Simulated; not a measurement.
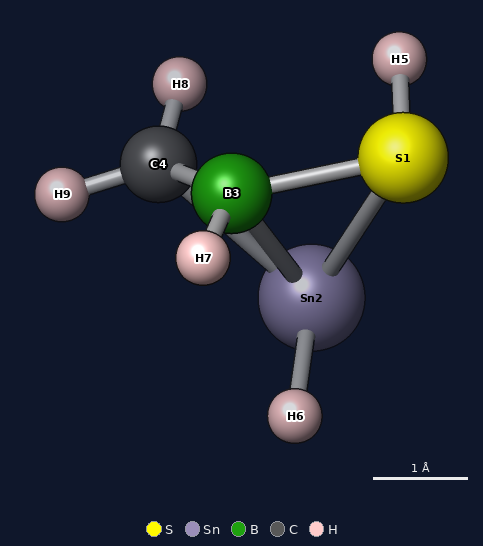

**Figure 1.** The structure (ball-and-stick view, seen at a tilt; atoms are numbered from 1 in the order of the input). Sticks mark near contacts.

**Single-point calculation, with input and output: CH$_{5}$BSSn**

System: CH$_{5}$BSSn.
Method: RKS PBE-QIDH (frozen core)/def2-TZVPP.

The geometry comes from this level: PBE0-D4/def2-TZVP.

### The program's output
```
Functional definition: PBE-QIDH
  name "PBE-QIDH"
  cite "Brémond, Sancho-García, Pérez-Jiménez & Adamo, J. Chem. Phys. 141, 031101 (2014) doi:10.1063/1.4890314"
  cite "Perdew, Burke & Ernzerhof, Phys. Rev. Lett. 77, 3865 (1996) doi:10.1103/PhysRevLett.77.3865"
  parameter a = 3^(-1/3)
  parameter c = 1/3
  exchange = (1 - a)*pbe_x + a*exact_x
  correlation = (1 - c)*pbe_c + c*(mp2_os + mp2_ss)
1473 factors; integrals over basis functions are off by at most 1.1e-3 eV
mean field evaluation 1: about -18436.5054 eV, gradient 4.1e1 eV
mean field evaluation 2: about -18436.6844 eV, gradient 4.1e1 eV
mean field evaluation 4: about -18441.2144 eV, gradient 3.6e0 eV
mean field evaluation 8: about -18441.2641 eV, gradient 2.2e-1 eV
mean field evaluation 16: about -18441.2646 eV, gradient 9.1e-4 eV
mean field -18441.26459309 eV, -677.7039738580 hartree, gradient 4.3e-6 eV, S^2 0.000000; 0 other end points of the search recorded, 0 dependent functions left out
11 core orbitals not correlated: weight in the atoms' cores, before any rotation towards them, 1.000 or more for the frozen orbitals, at most 0.000 for the correlated occupied ones
reference -18441.26460700 eV, -677.7039743690 hartree; 16, 16 occupied and 197, 197 virtual orbitals, 1473 factors
second order -24.18187617 eV of doubles, -0.00000000 eV of singles
Total energy: -18449.32523238 eV, -678.0001968883 hartree
```

This output came from the following input.

### Input file
```yaml
crystal:
  periodic: [false, false, false]
  atoms:
    - {symbol: S, position_ang: [-0.964577, 0.385411, 1.556616]}
    - {symbol: Sn, position_ang: [-1.385852, -0.526941, -0.996895]}
    - {symbol: B, position_ang: [0.463301, 0.631547, 0.362516]}
    - {symbol: C, position_ang: [0.900346, -0.569179, -0.394384]}
    - {symbol: H, position_ang: [-0.726944, -0.893186, 1.901157]}
    - {symbol: H, position_ang: [-1.408427, 1.190903, -1.423810]}
    - {symbol: H, position_ang: [0.703351, 1.775059, 0.137403]}
    - {symbol: H, position_ang: [0.886650, -1.565592, 0.043660]}
    - {symbol: H, position_ang: [1.620651, -0.474221, -1.203364]}
basis:
  gaussian: {orbitals: def2-TZVPP}
hamiltonian: {xc: {name: PBE-QIDH}}
```

Command:
```bash
dft run in.yaml --threads 4 --pin off --events-out ev --progress --plain --max-ram 10444MiB
```

### Results in brief

```json
{"quantity": "outcome", "value": "converged"}
{"quantity": "total energy", "value": "−18449.3252 eV"}
{"quantity": "mean-field energy", "value": "−18441.2646 eV"}
{"quantity": "SCF solution under orbital rotations", "value": "stable"}
{"quantity": "hardware", "value": "4 threads of Arm Neoverse V1, 23 GiB of memory available, shared host"}
{"quantity": "wall time", "value": "6.5 s (CPU time 23 s)"}
{"quantity": "peak memory", "value": "0.6 GiB"}
```
